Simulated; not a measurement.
# NO (doublet): correlated methods under varied settings at distance N1–O2 = 1.043 Å

Aim: run NO (doublet) at one geometry under a spread of methods and options, and see what each costs and gives.

Computed with an electronic-structure code, Gaussian basis. Level: the settings change from run to run.

38 further runs of the same task are left out: 7 for a known fault of the program, 20 that didn't finish, 11 set aside as unsound or not needed.

## 1. The geometry

The geometry derives from a PBE0/def2-TZVP stationary point (not a proven minimum). One bond is set to the value named and the two fragments are kept rigid.

2 atoms, charge 0, spin multiplicity 2.

Atoms are counted from 1 here; the program's logs count them from 0.

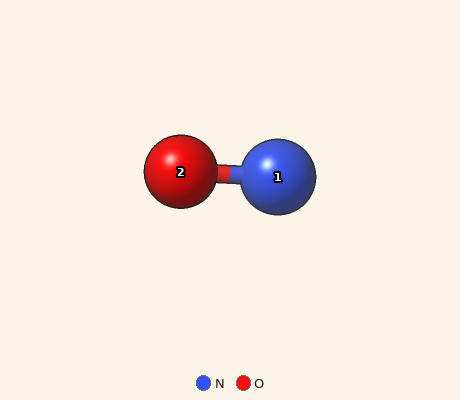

The structure; nitrogen blue, oxygen red; atoms are numbered from 1 in the order of the file.

## 2. HF/cc-pVDZ

File in.yaml:

```yaml
crystal:
  periodic: [false, false, false]
  atoms:
    - {symbol: N, position_ang: [0.000000, 0.000000, 0.000000]}
    - {symbol: O, position_ang: [0.000000, 0.000000, 1.043000]}
basis:
  gaussian: {orbitals: cc-pVDZ}
magnetization: {spin_polarized: true, initial_magnetization: 1}
hamiltonian: {xc: hf}
output: {orbitals: {seedname: orbitals}}
```

Command:

```sh
$ dft run in.yaml --threads 1 --pin off --events-out ev --progress --plain --max-ram 2393MiB
```

Output:

```text
Functional definition: HF
  name "HF"
  cite "Fock, Z. Phys. 61, 126 (1930) doi:10.1007/BF01340294"
  parent pbe
  exchange = exact_x
  correlation = 0
267 factors; integrals over basis functions are off by at most 6.3e-4 eV
mean field evaluation 1: about -3516.4067 eV, gradient 1.1e1 eV
mean field evaluation 2: about -3516.4107 eV, gradient 1.1e1 eV
mean field evaluation 4: about -3516.8753 eV, gradient 1.9e0 eV
mean field evaluation 8: about -3516.8929 eV, gradient 7.7e-3 eV
mean field -3516.89289244 eV, -129.2434299616 hartree, gradient 1.7e-5 eV, S^2 0.758314; 0 other end points of the search recorded, 0 dependent functions left out
reference -3516.89289244 eV, -129.2434299616 hartree; 8, 7 occupied and 20, 21 virtual orbitals, 267 factors
Total energy: -3516.89289244 eV, -129.2434299616 hartree
```

Run time: 0.09 s. Hardware: 1 thread of Arm Neoverse V2, shared host.

From the report: ⟨S²⟩ of the determinant 0.758 (pure doublet: 0.75).

## 3. CASCI(1,8)/6-31G

File in.yaml:

```yaml
crystal:
  periodic: [false, false, false]
  atoms:
    - {symbol: N, position_ang: [0.000000, 0.000000, 0.000000]}
    - {symbol: O, position_ang: [0.000000, 0.000000, 1.043000]}
basis:
  gaussian: {orbitals: 6-31G}
magnetization: {spin_polarized: false, initial_magnetization: 1}
correlation: {active_space: {window: {electrons: 1, orbitals: 8}, fixed_orbitals: true}}
```

Launched as before.

Output:

```text
Functional definition: HF
  name "HF"
  cite "Fock, Z. Phys. 61, 126 (1930) doi:10.1007/BF01340294"
  parent pbe
  exchange = exact_x
  correlation = 0
212 factors; integrals over basis functions are off by at most 1.2e-4 eV
mean field evaluation 1: about -3513.6032 eV, gradient 1.2e1 eV
mean field evaluation 2: about -3513.6317 eV, gradient 1.2e1 eV
mean field evaluation 4: about -3514.0293 eV, gradient 3.2e0 eV
mean field evaluation 8: about -3514.0494 eV, gradient 1.8e-3 eV
mean field evaluation 16: about -3514.0565 eV, gradient 4.5e-3 eV
mean field -3514.04944139 eV, -129.1389350627 hartree, gradient 2.1e-6 eV, S^2 0.750000; 2 other end points of the search recorded, 0 dependent functions left out
reference -3514.04944139 eV, -129.1389350627 hartree; 8, 7 occupied and 10, 11 virtual orbitals, 212 factors
state -3514.04944139 eV, -129.1389350627 hartree
Total energy: -3514.04944139 eV, -129.1389350627 hartree
```

Wall time 0.09 s (1 thread of Arm Neoverse V2, shared host).

From the report: 3 determinants; active occupations 1.00, 0.00, 0.00, 0.00, 0.00, 0.00, 0.00, 0.00. With so small a space the active step adds no correlation: the energy is the mean field's.

## 4. BCCD(T)/6-31G

File in.yaml:

```yaml
crystal:
  periodic: [false, false, false]
  atoms:
    - {symbol: N, position_ang: [0.000000, 0.000000, 0.000000]}
    - {symbol: O, position_ang: [0.000000, 0.000000, 1.043000]}
basis:
  gaussian: {orbitals: 6-31G}
magnetization: {spin_polarized: true, initial_magnetization: 1}
hamiltonian: {xc: {name: PBE}}
correlation: {method: bccd_t, electrons: outside_noble_gas}
accuracy: high
output: {forces: true}
```

The command is unchanged.

Output:

```text
Functional definition: PBE
  name "PBE"
  cite "Perdew, Burke & Ernzerhof, Phys. Rev. Lett. 77, 3865 (1996) doi:10.1103/PhysRevLett.77.3865"
  parent pbe
  parameter kappa = 0.804
  parameter beta = 0.06672455060314922
  exchange = pbe_x(kappa = kappa, mu = beta*pi^2/3)
  correlation = pbe_c(beta = beta)
351 factors; integrals over basis functions are off by at most 2.7e-9 eV
mean field evaluation 1: about -3527.1803 eV, gradient 1.4e1 eV
mean field evaluation 2: about -3527.1635 eV, gradient 1.5e1 eV
mean field evaluation 4: about -3528.0661 eV, gradient 1.7e0 eV
mean field evaluation 8: about -3528.0725 eV, gradient 8.3e-2 eV
mean field evaluation 16: about -3528.0725 eV, gradient 6.1e-7 eV
mean field evaluation 32: about -3528.0703 eV, gradient 1.1e0 eV
mean field -3528.07250579 eV, -129.6542731745 hartree, gradient 1.1e-8 eV, S^2 0.750767; 2 other end points of the search recorded, 0 dependent functions left out
2 core orbitals not correlated: weight in the atoms' cores, before any rotation towards them, 1.000 or more for the frozen orbitals, at most 0.000 for the correlated occupied ones
reference -3513.86520415 eV, -129.1321644692 hartree; 6, 5 occupied and 10, 11 virtual orbitals, 351 factors
second order -5.84869815 eV of doubles, -0.20987214 eV of singles
cycle   1  -5.56839408 eV  change    4.8e-1 eV  update   7.4e-2
cycle   2  -5.75487070 eV  change   -1.9e-1 eV  update   2.9e-2
cycle   3  -5.81112315 eV  change   -5.6e-2 eV  update   9.6e-3
cycle   4  -5.82104756 eV  change   -9.9e-3 eV  update   3.3e-3
cycle   5  -5.82150401 eV  change   -4.6e-4 eV  update   1.2e-3
cycle   6  -5.82161478 eV  change   -1.1e-4 eV  update   4.5e-4
cycle   7  -5.82156444 eV  change    5.0e-5 eV  update   2.1e-4
cycle   8  -5.82162318 eV  change   -5.9e-5 eV  update   5.7e-5
cycle   9  -5.82161737 eV  change    5.8e-6 eV  update   1.8e-5
cycle  10  -5.82162014 eV  change   -2.8e-6 eV  update   8.2e-6
cycle  11  -5.82162144 eV  change   -1.3e-6 eV  update   3.1e-6
cycle  12  -5.82161982 eV  change    1.6e-6 eV  update   8.7e-7
cycle  13  -5.82162033 eV  change   -5.1e-7 eV  update   2.5e-7
cycle  14  -5.82162035 eV  change   -1.8e-8 eV  update   8.6e-8
cycle  15  -5.82162027 eV  change    7.7e-8 eV  update   3.0e-8
cycle  16  -5.82162027 eV  change    2.4e-9 eV  update   1.5e-8
cycle  17  -5.82161949 eV  change    7.8e-7 eV  update   1.3e-7
cycle  18  -5.82161952 eV  change   -2.4e-8 eV  update   4.7e-8
cycle  19  -5.82161943 eV  change    8.2e-8 eV  update   1.6e-8
cycle  20  -5.82161943 eV  change    2.3e-9 eV  update   4.5e-9
cycle  21  -5.82161943 eV  change    2.0e-9 eV  update   1.3e-9
cycle  22  -5.82161943 eV  change   7.3e-10 eV  update  5.5e-10
perturbative correction -0.16224291 eV, -0.0059623171 hartree
the calculation of the forces begins
Total energy: -3519.84906649 eV, -129.3520673543 hartree
Atom 0 at     0.000000     0.000000     0.000000 Å, force    -0.000000    -0.000000   -23.683065 eV/Å
Atom 1 at     0.000000     0.000000     1.043000 Å, force     0.000000     0.000000    23.683065 eV/Å
Dipole moment:     0.000000    -0.000000     0.052024 e Å
```

Run time: 2.4 s. Hardware: 1 thread of Arm Neoverse V2, shared host.

From the report: ⟨S²⟩ of the determinant 0.751 (pure doublet: 0.75); correlation -5.9839 eV; largest double amplitude 0.11.

## 5. CCSDT/def2-SVP

File in.yaml:

```yaml
crystal:
  periodic: [false, false, false]
  atoms:
    - {symbol: N, position_ang: [0.000000, 0.000000, 0.000000]}
    - {symbol: O, position_ang: [0.000000, 0.000000, 1.043000]}
basis:
  gaussian: {orbitals: def2-SVP}
magnetization: {spin_polarized: true, initial_magnetization: 1}
hamiltonian: {xc: {name: r2SCAN}}
correlation: {method: ccsdt, electrons: valence, diis_vectors: 4}
scf: {omitted_lower_state_checks: [cluster_reference]}
```

The command is unchanged.

Output:

```text
Functional definition: r2SCAN
  name "r2SCAN"
  cite "Furness, Kaplan, Ning, Perdew & Sun, J. Phys. Chem. Lett. 11, 8208 (2020) doi:10.1021/acs.jpclett.0c02405"
  cite "Furness, Kaplan, Ning, Perdew & Sun, J. Phys. Chem. Lett. 11, 9248 (2020) doi:10.1021/acs.jpclett.0c03077"
  parent r2scan
  parameter k0 = 0.174
  parameter k1 = 0.065
  parameter a1 = 4.9479
  exchange = r2scan_x(k0 = k0, k1 = k1, a1 = a1)
  correlation = r2scan_c
these checks for a lower state are left out or cut short: cluster_reference
469 factors; integrals over basis functions are off by at most 8.9e-8 eV
mean field evaluation 1: about -3528.3434 eV, gradient 1.3e1 eV
mean field evaluation 2: about -3528.3452 eV, gradient 1.3e1 eV
mean field evaluation 4: about -3529.0775 eV, gradient 1.4e0 eV
mean field evaluation 8: about -3529.0832 eV, gradient 1.2e-1 eV
mean field evaluation 16: about -3529.0833 eV, gradient 2.6e-6 eV
mean field evaluation 32: about -3529.0833 eV, gradient 2.6e-6 eV
mean field -3529.08330625 eV, -129.6914194060 hartree, gradient 2.6e-6 eV, S^2 0.752404; 5 other end points of the search recorded, 0 dependent functions left out
2 core orbitals not correlated: weight in the atoms' cores, before any rotation towards them, 1.000 or more for the frozen orbitals, at most 0.000 for the correlated occupied ones
reference -3513.46308648 eV, -129.1173869172 hartree; 6, 5 occupied and 20, 21 virtual orbitals, 469 factors
second order -8.44557340 eV of doubles, -0.17140751 eV of singles
cycle   1  -8.31664911 eV  change    2.9e-1 eV  update   7.7e-2
cycle   2  -8.69123235 eV  change   -3.7e-1 eV  update   3.7e-2
cycle   3  -8.86883497 eV  change   -1.8e-1 eV  update   1.2e-2
cycle   4  -8.86721567 eV  change    1.6e-3 eV  update   3.6e-3
cycle   5  -8.86143444 eV  change    5.8e-3 eV  update   1.5e-3
cycle   6  -8.86237588 eV  change   -9.4e-4 eV  update   5.4e-4
cycle   7  -8.86284323 eV  change   -4.7e-4 eV  update   3.2e-4
cycle   8  -8.86315081 eV  change   -3.1e-4 eV  update   1.5e-4
cycle   9  -8.86316820 eV  change   -1.7e-5 eV  update   7.0e-5
cycle  10  -8.86312383 eV  change    4.4e-5 eV  update   2.7e-5
cycle  11  -8.86313956 eV  change   -1.6e-5 eV  update   1.2e-5
cycle  12  -8.86313767 eV  change    1.9e-6 eV  update   6.0e-6
cycle  13  -8.86313986 eV  change   -2.2e-6 eV  update   2.4e-6
cycle  14  -8.86314216 eV  change   -2.3e-6 eV  update   1.3e-6
cycle  15  -8.86314254 eV  change   -3.7e-7 eV  update   7.8e-7
Total energy: -3522.32622901 eV, -129.4431013977 hartree
Checks for a lower state left out: cluster_reference
```

It took 3.3 s on 1 thread of Arm Neoverse V2, shared host.

From the report: ⟨S²⟩ of the determinant 0.752 (pure doublet: 0.75); correlation -8.8631 eV; T1 0.006; largest double amplitude 0.11. The orbitals are Kohn-Sham ones, so correlation energy and T1 don't compare with those on Hartree-Fock orbitals.

## 6. CASCI(5,3)/6-31G*

File in.yaml:

```yaml
crystal:
  periodic: [false, false, false]
  atoms:
    - {symbol: N, position_ang: [0.000000, 0.000000, 0.000000]}
    - {symbol: O, position_ang: [0.000000, 0.000000, 1.043000]}
basis:
  gaussian: {orbitals: "6-31G*", point_charges: [{charge: -1.00, position_ang: [3.144, 0.319, -0.960]}]}
magnetization: {spin_polarized: false, initial_magnetization: 1}
correlation: {active_space: {window: {electrons: 5, orbitals: 3}, fixed_orbitals: true, states: [{multiplicity: 2, weights: [1, 1]}]}}
accuracy: high
output: {forces: true}
```

Launched as before.

Output:

```text
Functional definition: HF
  name "HF"
  cite "Fock, Z. Phys. 61, 126 (1930) doi:10.1007/BF01340294"
  parent pbe
  exchange = exact_x
  correlation = 0
505 factors; integrals over basis functions are off by at most 3.4e-9 eV
mean field evaluation 1: about -3515.9300 eV, gradient 1.5e1 eV
mean field evaluation 2: about -3515.9358 eV, gradient 1.5e1 eV
mean field evaluation 4: about -3516.3580 eV, gradient 3.2e0 eV
mean field evaluation 8: about -3516.3782 eV, gradient 2.1e-3 eV
mean field evaluation 16: about -3516.2795 eV, gradient 4.0e0 eV
mean field evaluation 32: about -3516.2628 eV, gradient 5.7e-3 eV
mean field -3516.37816807 eV, -129.2245141899 hartree, gradient 1.4e-8 eV, S^2 0.750000; 5 other end points of the search recorded, 0 dependent functions left out
reference -3516.37816807 eV, -129.2245141899 hartree; 8, 7 occupied and 22, 23 virtual orbitals, 505 factors
state -3516.37816807 eV, -129.2245141899 hartree
state -3505.97258951 eV, -128.8421162308 hartree
the calculation of the forces begins
Total energy: -3511.17537879 eV, -129.0333152104 hartree
Atom 0 at     0.000000     0.000000     0.000000 Å, force     0.165088     0.016750   -23.846167 eV/Å
Atom 1 at     0.000000     0.000000     1.043000 Å, force     0.007323     0.000743    23.791093 eV/Å
Dipole moment:     0.078306     0.007945    -0.146135 e Å
```

Run time: 0.39 s. Hardware: 1 thread of Arm Neoverse V2, shared host.

From the report: 3 determinants; active occupations (of the averaged states) 2.00, 1.50, 1.50.

(Continued in part 2 of 2.)
